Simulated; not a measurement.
**BAs+ (quartet): correlated methods under varied settings at distance B1–As2 = 3.651 Å**

What do other methods and options give for BAs+ (quartet) at this geometry, and how long do they take?

Method: the settings change from run to run; program: unnamed code, Gaussian basis.

19 further runs of the same task are left out: 14 that didn't finish, 5 set aside as unsound or not needed.

**1. What is computed**

The geometry derives from a PBE0/def2-TZVP stationary point (not a proven minimum). One bond is set to the value named and the two fragments are kept rigid. No spin-orbit coupling is included. The filled d shell of As may be among the frozen orbitals whatever the setting's name suggests; the logs give the count.

2 atoms, charge 1, spin multiplicity 4.

Atoms are counted from 1 here; the program's logs count them from 0.

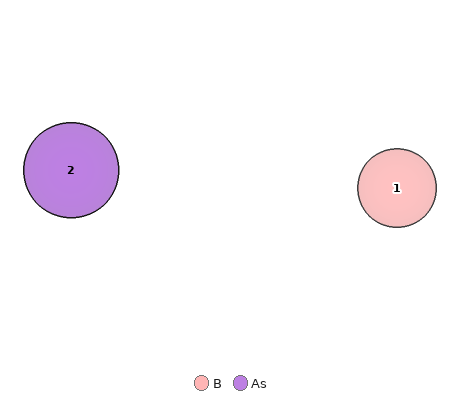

The structure; boron pink, arsenic purple; atoms are numbered from 1 in the order of the file.

As a file:

```xyz
2
AsB
B     0.00000    0.00000    0.00000
As    0.00000    0.00000    3.65100
```

**2. NEVPT4(SD)(3,6)/cc-pVDZ**

Input file in.yaml:

```yaml
crystal:
  periodic: [false, false, false]
  atoms:
    - {symbol: B, position_ang: [0.000000, 0.000000, 0.000000]}
    - {symbol: As, position_ang: [0.000000, 0.000000, 3.651000]}
basis:
  gaussian: {orbitals: cc-pVDZ}
total_charge: 1
magnetization: {spin_polarized: false, initial_magnetization: 3}
correlation: {method: fic_nevpt4_sd, electrons: outside_noble_gas, active_space: {window: {electrons: 3, orbitals: 6}, states: [{multiplicity: 4, weights: [0.5, 1]}]}}
scf: {lower_state_search: full}
```

On the command line:

```console
> dft run in.yaml --threads 1 --pin off --events-out ev --progress --plain --max-ram 2393MiB
```

Log:

```text
Functional definition: HF
  name "HF"
  cite "Fock, Z. Phys. 61, 126 (1930) doi:10.1007/BF01340294"
  parent pbe
  exchange = exact_x
  correlation = 0
751 factors; integrals over basis functions are off by at most 8.8e-8 eV
mean field evaluation 1: about -61454.0828 eV, gradient 8.1e0 eV
mean field evaluation 2: about -61454.0888 eV, gradient 8.0e0 eV
mean field evaluation 4: about -61454.3984 eV, gradient 2.9e0 eV
mean field evaluation 8: about -61454.3808 eV, gradient 1.4e0 eV
mean field evaluation 16: about -61454.4950 eV, gradient 7.6e-6 eV
mean field evaluation 32: about -61444.3750 eV, gradient 1.5e1 eV
mean field evaluation 64: about -61451.0306 eV, gradient 1.6e1 eV
mean field evaluation 96: about -61454.4950 eV, gradient 9.4e-7 eV
mean field -61454.49497479 eV, -2258.4110349707 hartree, gradient 7.6e-6 eV, S^2 3.750000; 6 other end points of the search recorded, 0 dependent functions left out
reference -61454.49497479 eV, -2258.4110349707 hartree; 20, 17 occupied and 21, 24 virtual orbitals, 751 factors
state -61454.22756608 eV, -2258.4012078819 hartree
state -61452.72463059 eV, -2258.3459760213 hartree
state -61454.22756608 eV, -2258.4012078819 hartree; corrected -61457.96397896 eV, -2258.5385185227 hartree
state -61452.72463059 eV, -2258.3459760213 hartree; corrected -61456.06154869 eV, -2258.4686054995 hartree
Total energy: -61456.69569211 eV, -2258.4919098406 hartree
```

Run time: 4.6 s. Hardware: 1 thread of Arm Neoverse V1, shared host.

From the report: 10 determinants; active occupations (of the averaged states) 1.00, 1.00, 0.67, 0.33, 0.00, 0.00.

**3. CASSCF(5,4)/cc-pVDZ**

Input file in.yaml:

```yaml
crystal:
  periodic: [false, false, false]
  atoms:
    - {symbol: B, position_ang: [0.000000, 0.000000, 0.000000]}
    - {symbol: As, position_ang: [0.000000, 0.000000, 3.651000]}
basis:
  gaussian: {orbitals: cc-pVDZ}
total_charge: 1
magnetization: {spin_polarized: false, initial_magnetization: 3}
correlation: {active_space: {window: {electrons: 5, orbitals: 4}}}
output: {forces: true}
```

Launched as before.

Log:

```text
Functional definition: HF
  name "HF"
  cite "Fock, Z. Phys. 61, 126 (1930) doi:10.1007/BF01340294"
  parent pbe
  exchange = exact_x
  correlation = 0
462 factors; integrals over basis functions are off by at most 2.3e-4 eV
mean field evaluation 1: about -61454.0856 eV, gradient 8.0e0 eV
mean field evaluation 2: about -61454.0895 eV, gradient 8.0e0 eV
mean field evaluation 4: about -61454.3997 eV, gradient 2.8e0 eV
mean field evaluation 8: about -61454.4921 eV, gradient 2.8e-1 eV
mean field -61454.49496319 eV, -2258.4110345445 hartree, gradient 1.3e-6 eV, S^2 3.750000; 0 other end points of the search recorded, 0 dependent functions left out
reference -61454.49496319 eV, -2258.4110345445 hartree; 20, 17 occupied and 21, 24 virtual orbitals, 462 factors
state -61454.49496319 eV, -2258.4110345445 hartree
the calculation of the forces begins
Total energy: -61454.49496319 eV, -2258.4110345445 hartree
Atom 0 at     0.000000     0.000000     0.000000 Å, force     0.000000    -0.000000     0.358697 eV/Å
Atom 1 at     0.000000     0.000000     3.651000 Å, force    -0.000000     0.000000    -0.358697 eV/Å
Dipole moment:     0.000000     0.000000    -2.556464 e Å
```

Run time: 0.81 s. Hardware: 1 thread of Arm Neoverse V1, shared host.

From the report: 4 determinants; active occupations 2.00, 1.00, 1.00, 1.00. With so small a space the active step adds no correlation: the energy is the mean field's.

**4. HF/cc-pVDZ**

in.yaml: that of step 3 with these lines changed.

```diff
@@ -9,3 +9,4 @@
 magnetization: {spin_polarized: false, initial_magnetization: 3}
-correlation: {active_space: {window: {electrons: 5, orbitals: 4}}}
-output: {forces: true}
+hamiltonian: {xc: hf}
+accuracy: high
+output: {orbitals: {seedname: orbitals}}
```

The command is unchanged.

Log:

```text
Functional definition: HF
  name "HF"
  cite "Fock, Z. Phys. 61, 126 (1930) doi:10.1007/BF01340294"
  parent pbe
  exchange = exact_x
  correlation = 0
733 factors; integrals over basis functions are off by at most 4.5e-9 eV
mean field evaluation 1: about -61454.0797 eV, gradient 8.1e0 eV
mean field evaluation 2: about -61454.0892 eV, gradient 8.0e0 eV
mean field evaluation 4: about -61454.3993 eV, gradient 2.9e0 eV
mean field evaluation 8: about -61454.3811 eV, gradient 1.4e0 eV
mean field evaluation 16: about -61454.4950 eV, gradient 7.5e-6 eV
mean field evaluation 32: about -61448.5600 eV, gradient 2.0e-3 eV
mean field evaluation 64: about -61448.5219 eV, gradient 6.1e-1 eV
mean field -61454.49497492 eV, -2258.4110349757 hartree, gradient 2.1e-8 eV, S^2 3.750000; 4 other end points of the search recorded, 0 dependent functions left out
reference -61454.49497492 eV, -2258.4110349757 hartree; 20, 17 occupied and 21, 24 virtual orbitals, 733 factors
Total energy: -61454.49497492 eV, -2258.4110349757 hartree
```

It took 1.6 s on 1 thread of Arm Neoverse V1, shared host.

**5. NEVPT2(5,8)/cc-pVDZ**

Input file in.yaml:

```yaml
crystal:
  periodic: [false, false, false]
  atoms:
    - {symbol: B, position_ang: [0.000000, 0.000000, 0.000000]}
    - {symbol: As, position_ang: [0.000000, 0.000000, 3.651000]}
basis:
  gaussian: {orbitals: cc-pVDZ, fitting: {mean_field: def2-universal-jkfit}}
total_charge: 1
magnetization: {spin_polarized: false, initial_magnetization: 3}
correlation: {method: sc_nevpt2, electrons: outside_noble_gas, active_space: {window: {electrons: 5, orbitals: 8}, states: [{multiplicity: 4, weights: [0.5, 0.5]}], root: 0}}
output: {forces: true}
```

Same command.

Log:

```text
Functional definition: HF
  name "HF"
  cite "Fock, Z. Phys. 61, 126 (1930) doi:10.1007/BF01340294"
  parent pbe
  exchange = exact_x
  correlation = 0
341 factors; integrals over basis functions are off by at most 4.2e-2 eV
mean field evaluation 1: about -61454.0885 eV, gradient 8.0e0 eV
mean field evaluation 2: about -61447.4350 eV, gradient 2.3e1 eV
mean field evaluation 4: about -61454.4215 eV, gradient 1.2e0 eV
mean field evaluation 8: about -61454.4941 eV, gradient 7.6e-6 eV
mean field -61454.49411279 eV, -2258.4110032928 hartree, gradient 7.6e-6 eV, S^2 3.750000; 0 other end points of the search recorded, 0 dependent functions left out
reference -61454.49411279 eV, -2258.4110032928 hartree; 20, 17 occupied and 21, 24 virtual orbitals, 341 factors
state -61455.84744681 eV, -2258.4607374006 hartree
state -61453.62472407 eV, -2258.3790538467 hartree
state -61455.84744681 eV, -2258.4607374006 hartree; corrected -61457.63420912 eV, -2258.5263997046 hartree
state -61453.62472407 eV, -2258.3790538467 hartree; corrected -61455.50126392 eV, -2258.4480154143 hartree
the calculation of the forces begins
Total energy: -61457.63420912 eV, -2258.5263997046 hartree
Atom 0 at     0.000000     0.000000     0.000000 Å, force     0.000000    -0.000000     0.471021 eV/Å
Atom 1 at     0.000000     0.000000     3.651000 Å, force    -0.000000     0.000000    -0.471021 eV/Å
Dipole moment:     0.000000     0.000000    -2.442667 e Å
```

It took 5.5 s on 1 thread of Arm Neoverse V1, shared host.

From the report: 160 determinants; active occupations (of the averaged states) 1.86, 1.00, 1.00, 0.53, 0.52, 0.05, 0.04, 0.01.

**6. CCSD(T) on ROHF/pcseg-2**

Input file in.yaml:

```yaml
crystal:
  periodic: [false, false, false]
  atoms:
    - {symbol: B, position_ang: [0.000000, 0.000000, 0.000000]}
    - {symbol: As, position_ang: [0.000000, 0.000000, 3.651000]}
basis:
  gaussian: {orbitals: pcseg-2, fitting: {mean_field: def2-universal-jkfit}, point_charges: [{charge: -1.00, position_ang: [4.503, 0.930, -0.899]}]}
total_charge: 1
magnetization: {spin_polarized: false, initial_magnetization: 3}
correlation: {method: ccsd_t, electrons: outside_noble_gas}
```

The command is unchanged.

Log:

```text
Functional definition: HF
  name "HF"
  cite "Fock, Z. Phys. 61, 126 (1930) doi:10.1007/BF01340294"
  parent pbe
  exchange = exact_x
  correlation = 0
341 factors; integrals over basis functions are off by at most 4.7e-1 eV
mean field evaluation 1: about -61458.2058 eV, gradient 9.9e0 eV
mean field evaluation 2: about -61458.4428 eV, gradient 5.4e0 eV
mean field evaluation 4: about -61458.6286 eV, gradient 5.2e-1 eV
mean field evaluation 8: about -61458.2059 eV, gradient 9.9e0 eV
mean field evaluation 16: about -61456.2043 eV, gradient 2.4e-1 eV
mean field evaluation 32: about -61456.1770 eV, gradient 1.2e-1 eV
mean field -61458.63958228 eV, -2258.5633464865 hartree, gradient 1.3e-6 eV, S^2 3.750000; 2 other end points of the search recorded, 0 dependent functions left out
mean field evaluation 64: about -61458.6744 eV, gradient 2.6e-1 eV
determinant -61458.63958228 eV, -2258.5633464865 hartree, with singles and doubles -61462.64865861 eV, -2258.7106773245 hartree
determinant -61456.21220972 eV, -2258.4741421906 hartree, with singles and doubles -61460.05906890 eV, -2258.6155116580 hartree
determinant -61456.18290920 eV, -2258.4730654161 hartree, with singles and doubles -61460.03801484 eV, -2258.6147379355 hartree
15 core orbitals not correlated: weight in the atoms' cores, before any rotation towards them, 1.000 or more for the frozen orbitals, at most 0.000 for the correlated occupied ones
reference -61458.63958228 eV, -2258.5633464865 hartree; 5, 2 occupied and 53, 56 virtual orbitals, 341 factors
second order -2.93297437 eV of doubles, -0.00658098 eV of singles
cycle   1  -3.94797860 eV  change   -1.7e-1 eV  update   1.9e-2
cycle   2  -3.95680621 eV  change   -8.8e-3 eV  update   4.4e-3
cycle   3  -3.96122461 eV  change   -4.4e-3 eV  update   1.6e-3
cycle   4  -3.96274506 eV  change   -1.5e-3 eV  update   7.2e-4
cycle   5  -3.96325480 eV  change   -5.1e-4 eV  update   4.8e-4
cycle   6  -3.96332482 eV  change   -7.0e-5 eV  update   2.4e-4
cycle   7  -3.96320317 eV  change    1.2e-4 eV  update   9.7e-5
cycle   8  -3.96314672 eV  change    5.6e-5 eV  update   3.5e-5
cycle   9  -3.96311768 eV  change    2.9e-5 eV  update   1.7e-5
cycle  10  -3.96310718 eV  change    1.0e-5 eV  update   9.6e-6
cycle  11  -3.96311201 eV  change   -4.8e-6 eV  update   4.7e-6
cycle  12  -3.96311586 eV  change   -3.9e-6 eV  update   1.8e-6
perturbative correction -0.09278029 eV, -0.0034096127 hartree
Total energy: -61462.69547842 eV, -2258.7123979208 hartree
```

Wall time 3.6 s (1 thread of Arm Neoverse V1, shared host).

From the report: correlation -4.0559 eV; T1 0.014; largest double amplitude 0.15.

**7. All runs side by side**

Where basis and cores are those of an earlier FCI/cc-pVDZ run (-61458.1164 eV), and the state is the same kind, the miss against it is given.

| level | correlated | functions | energy (eV) | from FCI (meV) | time |
| --- | --- | --- | --- | --- | --- |
| NEVPT4(SD)(3,6)/cc-pVDZ (mean of several states) | outside noble gas | 41 | -61456.6957 |  | 4.6 s |
| CASSCF(5,4)/cc-pVDZ |  | 41 | -61454.4950 | 3621.5 | 0.81 s |
| HF/cc-pVDZ |  | 41 | -61454.4950 | 3621.4 | 1.6 s |
| NEVPT2(5,8)/cc-pVDZ (lowest root of an average) | outside noble gas | 41 | -61457.6342 |  | 5.5 s |
| CCSD(T) on ROHF/pcseg-2 (beside a point charge) | outside noble gas | 73 | -61462.6955 |  | 3.6 s |

**8. What came out**

| quantity | value |
| --- | --- |
| runs | 5 |
| quickest | CASSCF(5,4)/cc-pVDZ, 0.81 s |
| slowest | NEVPT2(5,8)/cc-pVDZ (lowest root of an average), 5.5 s |

What this shows: Total energies in different bases, with other cores or another treatment of relativity can't be set against each other. NEVPT2(5,8)/cc-pVDZ (lowest root of an average) took 7 times as long as CASSCF(5,4)/cc-pVDZ; the jobs differ in more than the method. Hartree-Fock, CASSCF and CASCI lack dynamic correlation by design.
